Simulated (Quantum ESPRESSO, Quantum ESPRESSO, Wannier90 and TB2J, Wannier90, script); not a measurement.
# TlCrS2: a test of exchange couplings that could not be completed

Aim: exchange couplings of TlCrS2 from a Wannier model, and a test of them on the energies of other orders.

Calculated with Quantum ESPRESSO, Wannier90 and TB2J; PBE, plane waves, collinear spins.

## 1. The structure

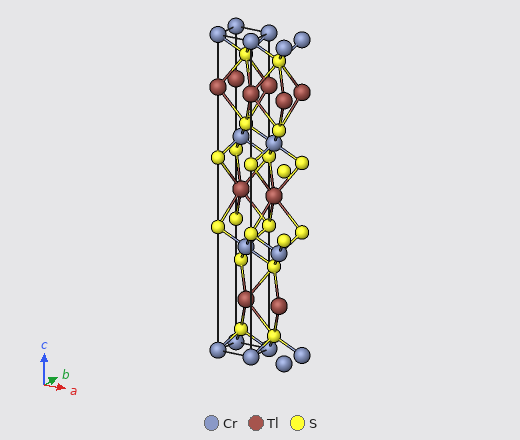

The starting structure, seen slightly off an axis (chromium light blue, thallium brown, sulfur yellow). 2×1×1 cells are drawn. This picture shows the conventional cell, with its axes. Bonds to atoms that aren't drawn are left out. Some periodic images of atoms are drawn too.

The cell is taken from the Crystallography Open Database. 

## 2. Collinear state

Isotropic couplings come from the two spin channels of a collinear state, so this run has no spin–orbit coupling. It also sets the energy scale for the windows.

Starting order: parallel moments.

Input file scf.in:

```
&control
  calculation = 'scf', prefix = 'w', outdir = './tmp', pseudo_dir = './pseudo'
/
&system
  ibrav = 0, nat = 4, ntyp = 3
  ecutwfc = 85
  occupations = 'smearing', smearing = 'fd', degauss = 0.003675
  nbnd = 30
  nspin = 2
  starting_magnetization(1) = 0.321
/
&electrons
  conv_thr = 1e-09, mixing_beta = 0.4, mixing_mode = 'local-TF', electron_maxstep = 100
/
CELL_PARAMETERS angstrom
 1.76900000 1.02133263 7.30666667
 -1.76900000 1.02133263 7.30666667
 0.00000000 -2.04266525 7.30666667
ATOMIC_SPECIES
 Cr 1.0 Cr.upf
 Tl 1.0 Tl.upf
 S 1.0 S.upf
ATOMIC_POSITIONS crystal
 Cr 0.00000000 0.00000000 0.00000000
 Tl 0.16670000 0.16670000 0.16670000
 S 0.39000000 0.39000000 0.39000000
 S 0.61000000 0.61000000 0.61000000
K_POINTS automatic
 6 6 6 0 0 0
```

Command:

```bash
$ OMP_NUM_THREADS=1 mpirun -n 4 pw.x -nk 4 -in scf.in > scf.out
```

The program printed:

```text
[excerpt: banner, timings and solver notes left out]
Program PWSCF v.7.5 starts
     bravais-lattice index     =            0
     lattice parameter (alat)  =      14.3370  a.u.
     unit-cell volume          =     534.5178 (a.u.)^3
     number of atoms/cell      =            4
     number of atomic types    =            3
     number of electrons       =        39.00
     number of Kohn-Sham states=           30
     kinetic-energy cutoff     =      85.0000  Ry
     charge density cutoff     =     340.0000  Ry
     scf convergence threshold =      1.0E-09
     mixing beta               =       0.4000
     number of iterations used =            8  local-TF  mixing
     Exchange-correlation= PBE
                           (   1   4   3   4   0   0   0)
     celldm(1)=  14.337015  celldm(2)=   0.000000  celldm(3)=   0.000000
     celldm(4)=   0.000000  celldm(5)=   0.000000  celldm(6)=   0.000000
     crystal axes: (cart. coord. in units of alat)
               a(1) = (   0.233167   0.134619   0.963074 )
               a(2) = (  -0.233167   0.134619   0.963074 )
               a(3) = (   0.000000  -0.269239   0.963074 )
     reciprocal axes: (cart. coord. in units 2 pi/alat)
               b(1) = (  2.144381  1.238059  0.346114 )
               b(2) = ( -2.144381  1.238059  0.346114 )
               b(3) = (  0.000000 -2.476118  0.346114 )
     PseudoPot. # 1 for Cr read from file:
     ./pseudo/Cr.upf
     Pseudo is Norm-conserving + core correction, Zval = 14.0
     Generated using ONCVPSP code by D. R. Hamann
     PseudoPot. # 2 for Tl read from file:
     ./pseudo/Tl.upf
     Pseudo is Norm-conserving + core correction, Zval = 13.0
     Generated using ONCVPSP code by D. R. Hamann
     PseudoPot. # 3 for S  read from file:
     ./pseudo/S.upf
     Pseudo is Norm-conserving + core correction, Zval =  6.0
     Generated using ONCVPSP code by D. R. Hamann
     atomic species   valence    mass     pseudopotential
     Cr               14.00     1.00000     Cr( 1.00)
     Tl               13.00     1.00000     Tl( 1.00)
     S                 6.00     1.00000     S ( 1.00)
     Starting magnetic structure
     atomic species   magnetization
     Cr              0.321
     Tl              0.000
     S               0.000
[... cut ...]
          k =-0.0000 1.6507 0.1154 (  7095 PWs)   bands (ev):
   -59.7171 -31.0930 -31.0891 -31.0713  -3.1569  -2.4638  -1.7034  -1.3687
    -1.3178  -1.3103  -1.2845   3.3429   5.5144   6.3672   6.5450   7.0958
     8.0125   8.1507  11.3105  12.1168  12.2857  12.7068  13.0183  13.1933
    15.1153  16.1730  16.3255  17.2395  19.5448  19.9275
          k = 1.7870 1.0317-0.2307 (  7067 PWs)   bands (ev):
   -59.7181 -31.0954 -31.0735 -31.0675  -3.7837  -2.6786  -1.6377  -1.5078
    -1.4670  -1.3128  -1.2808   2.7502   5.2183   6.6677   6.9740   7.7872
     8.7481   9.6815  11.4755  11.9781  12.3037  13.0699  13.2172  14.3934
    15.5171  16.4925  17.4187  18.3688  18.9982  19.3166
          k = 1.7870 0.6190-0.1731 (  7060 PWs)   bands (ev):
   -59.7174 -31.0935 -31.0838 -31.0718  -3.3352  -2.5043  -1.6143  -1.4923
    -1.3588  -1.3105  -1.2755   3.1773   5.7660   6.4616   6.5515   6.8812
     7.9184   8.7732  11.6821  12.0549  12.2331  12.5866  13.3923  13.6731
    15.0408  15.5890  17.7583  17.9034  18.3723  19.2787
          k = 0.0000 0.0000-0.5192 (  7048 PWs)   bands (ev):
   -59.7186 -31.0966 -31.0656 -31.0656  -4.0422  -2.8115  -1.5992  -1.5992
    -1.5751  -1.2660  -1.2660   2.5922   4.8127   6.9166   6.9166   9.3126
     9.3126  10.0920  11.4168  11.4168  12.1274  13.5586  13.5586  13.6493
    15.2468  17.4188  17.4188  19.2612  19.7220  19.7221
     the Fermi energy is    10.1974 ev
!    total energy              =    -343.94411395 Ry
     estimated scf accuracy    <          1.6E-10 Ry
     smearing contrib. (-TS)   =      -0.00036766 Ry
     internal energy E=F+TS    =    -343.94374629 Ry
     The total energy is F=E-TS. E is the sum of the following terms:
     one-electron contribution =    -136.64746693 Ry
     hartree contribution      =      89.97971518 Ry
     xc contribution           =     -77.69422385 Ry
     ewald contribution        =    -219.58177070 Ry
     total magnetization       =     2.98 Bohr mag/cell
     absolute magnetization    =     3.31 Bohr mag/cell
     convergence has been achieved in  13 iterations
     XML data file, charge density, pseudopotentials, collected wavefunctions
     Called by init_run:
     Called by electrons:
     Called by c_bands:
     Called by *egterg:
     Called by h_psi:
                                        0.00s GPU  (     843 calls)
     General routines
     Parallel routines
=------------------------------------------------------------------------------=
   JOB DONE.
=------------------------------------------------------------------------------=
=------------------------------------------------------------------------------=
   JOB DONE.
=------------------------------------------------------------------------------=
```

The job ended after 6.3 min (4 MPI ranks of Arm Neoverse V1, shared host; 25 min of CPU time).

This step gave:

```yaml
fermi_energy: 10.20 eV
magnetization: 2.98 μB
absolute_magnetization: 3.31 μB
```

Spin moment in the sphere by atom:

| atom | spin moment in the sphere (μB) |
| --- | --- |
| Cr1 | 2.68 |
| Tl2 | 0.01 |
| S3 | -0.06 |
| S4 | -0.05 |

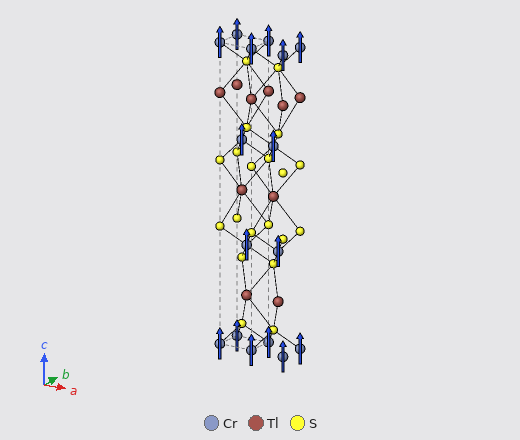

Spin moment in the sphere as arrows, the longest 2.68 μB. Up and down stand for the sign. Arrows give size and sign along the axis of quantisation, drawn up and down the page. Bonds to atoms that aren't drawn are left out. 2×1×1 conventional cells are drawn. Some periodic images of atoms are drawn too.

The run ends ferromagnetic, in the typed pattern.

## 3. Non-self-consistent run

This interface needs every point of a uniform mesh, without symmetry, and many empty states for the outer window.

Input file nscf.in:

```
&control
  calculation = 'nscf', prefix = 'w', outdir = './tmp', pseudo_dir = './pseudo', verbosity = 'low'
/
&system
  ibrav = 0, nat = 4, ntyp = 3
  ecutwfc = 85
  occupations = 'smearing', smearing = 'fd', degauss = 0.003675
  nbnd = 40
  nspin = 2
  starting_magnetization(1) = 0.321
  nosym = .true., noinv = .true.
/
&electrons
  conv_thr = 1e-09, mixing_beta = 0.4, mixing_mode = 'local-TF', electron_maxstep = 100, diago_full_acc = .true.
/
CELL_PARAMETERS angstrom
 1.76900000 1.02133263 7.30666667
 -1.76900000 1.02133263 7.30666667
 0.00000000 -2.04266525 7.30666667
ATOMIC_SPECIES
 Cr 1.0 Cr.upf
 Tl 1.0 Tl.upf
 S 1.0 S.upf
ATOMIC_POSITIONS crystal
 Cr 0.00000000 0.00000000 0.00000000
 Tl 0.16670000 0.16670000 0.16670000
 S 0.39000000 0.39000000 0.39000000
 S 0.61000000 0.61000000 0.61000000
K_POINTS crystal
64
 0.0000000000 0.0000000000 0.0000000000 0.01562500
 0.0000000000 0.0000000000 0.2500000000 0.01562500
 0.0000000000 0.0000000000 0.5000000000 0.01562500
 ... (the rest of the uniform mesh)
```

Command:

```bash
$ OMP_NUM_THREADS=1 mpirun -n 4 pw.x -nk 4 -in nscf.in > nscf.out
```

The program printed:

```text
[excerpt: banner, timings and solver notes left out]
[banner, memory and clock lines left out]
     bravais-lattice index     =            0
     lattice parameter (alat)  =      14.3370  a.u.
     unit-cell volume          =     534.5178 (a.u.)^3
     number of atoms/cell      =            4
     number of atomic types    =            3
     number of electrons       =        39.00
     number of Kohn-Sham states=           40
     kinetic-energy cutoff     =      85.0000  Ry
     charge density cutoff     =     340.0000  Ry
[...]
new r_m :   0.1300 (alat units)  1.8636 (a.u.) for type    3
     The potential is recalculated from file :
     ./tmp/w.save/charge-density
     Starting wfcs are   27 randomized atomic wfcs +   13 random wfcs
     Band Structure Calculation
     End of band structure calculation
     Number of k-points >= 100: set verbosity='high' to print the bands.
     the Fermi energy is    10.1213 ev
     (compare with:    10.1974 eV, computed in scf)
     XML data file, pseudopotentials, collected wavefunctions
                                        0.00s GPU  (    1829 calls)
                                        0.00s GPU  (    1829 calls)
```

Wall time 12 min (4 MPI ranks).

## 4. The interface to Wannier90, spin up

Overlaps and projections are written for Wannier90; the same call with spin_component = 'down' serves the other channel.

Input file pw2wan.in:

```
&inputpp
  outdir = './tmp', prefix = 'w', seedname = 'w_up'
  write_mmn = .true., write_amn = .true., spin_component = 'up'
/
```

Command:

```bash
$ OMP_NUM_THREADS=1 mpirun -n 4 pw2wannier90.x -in pw2wan.in > pw2wannier90_up.out
```

The program printed:

```text
[excerpt: banner, timings and solver notes left out]
[banner, memory and clock lines left out]
     Reading nscf_save data
     ./tmp/w.save/
     IMPORTANT: XC functional enforced from input :
     Exchange-correlation= PBE
                           (   1   4   3   4   0   0   0)
     Any further DFT definition will be discarded
     Please, verify this is what you really want
     Reading collected, re-writing distributed wavefunctions
      Spin CASE ( up )
  Wannier mode is: standalone
  -----------------
  *** Reading nnkp
  -----------------
[...]
[... cut ...]
   -0.000000    0.000000    1.762425  1  2  1    1.000000
   -0.000000    0.000000    1.762425  1  3  1    1.000000
  Reading data about k-point neighbours
  All neighbours are found
  Opening pp-files
  *** Compute  A projections
  Number of local k points =      128
  AMN calculated
  ---------------
  *** Compute  M
  ---------------
  Number of local k points =      128
  MMN calculated
  *** Orbital terms are not computed
  *** SHC terms are not computed
  ----------------
  *** Write bands
  ----------------
  *** Plot info is not printed
  *** Parity info is not printed
  ------------
  *** Stop pp
  ------------
     Internal routines:
     Internal routines:
```

Elapsed: 60 s, on 4 MPI ranks.

## 5. Subspace and localisation, spin up

Wannier90 first disentangles the subspace, then fixes the gauge.

Input file w_up.win:

```
num_wann = 23
num_bands = 36
exclude_bands = 1-4
dis_win_max = 23.14
dis_froz_max = 12.2
dis_num_iter = 200
dis_conv_tol = 1e-7
dis_mix_ratio = 0.8
num_iter = 100
conv_tol = 1e-6
conv_window = 4
num_print_cycles = 50
guiding_centres = true
write_hr = true
write_xyz = true
begin projections
f=0.000000,0.000000,0.000000:s;d
f=0.166700,0.166700,0.166700:s;p;d
f=0.390000,0.390000,0.390000:s;p
f=0.610000,0.610000,0.610000:s;p
end projections
begin unit_cell_cart
ang
 1.76900000 1.02133263 7.30666667
 -1.76900000 1.02133263 7.30666667
 0.00000000 -2.04266525 7.30666667
end unit_cell_cart
begin atoms_frac
Cr 0.00000000 0.00000000 0.00000000
Tl 0.16670000 0.16670000 0.16670000
S 0.39000000 0.39000000 0.39000000
S 0.61000000 0.61000000 0.61000000
end atoms_frac
mp_grid = 4 4 4
begin kpoints
 0.0000000000 0.0000000000 0.0000000000
 0.0000000000 0.0000000000 0.2500000000
 0.0000000000 0.0000000000 0.5000000000
 ... (the rest of the uniform mesh)
end kpoints
```

Command:

```bash
$ OMP_NUM_THREADS=1 mpirun -n 4 wannier90.x w_up > wannier90_up.out
```

The program printed:

```text
[excerpt: banners, tables of k-points and intermediate centres left out]
                                    SYSTEM
                                    ------
                              Lattice Vectors (Ang)
                    a_1     1.769000   1.021333   7.306667
                    a_2    -1.769000   1.021333   7.306667
                    a_3     0.000000  -2.042665   7.306667
                   Unit Cell Volume:      79.20737  (Ang^3)
                        Reciprocal-Space Vectors (Ang^-1)
                    b_1     1.775914   1.025325   0.286642
[...]
 All done: wannier90 exiting
```

Wannier90's subspace iteration was stopped at its cap, which is common practice; the check of the interpolation is the first test of the model.

Read from the output:

- gauge-invariant spread: 21.58 Å²
- diagonal spread: 0.06836 Å²
- off-diagonal spread: 5.932 Å²
- total spread: 27.58 Å²

Interpolated by postw90 (geninterp) along a path through the zone, the model misses the run's bands near the Fermi energy by 29 meV r.m.s. (97 meV at most).

[end of part 1 of 2]

[Logs and program files are shortened in this print: banners, set-up blocks, solver, clock and traceback lines can be left out without a mark of their own.]

[Logs are printed without paths, hosts, clocks, repeated set-up lines and the standing remarks that a program may print on its own settings, such as how far it seeks lower states.]

[Hosts, paths, dates, database ids (printed as entryN), source tags and the programs' standing remarks are cut or masked in the printed files.]

[Where a cell is said to come from a database of computed structures, the database is the Materials Project.]

[Lattice constants of own cells that a recipe calls measured were typed without a cited source.]
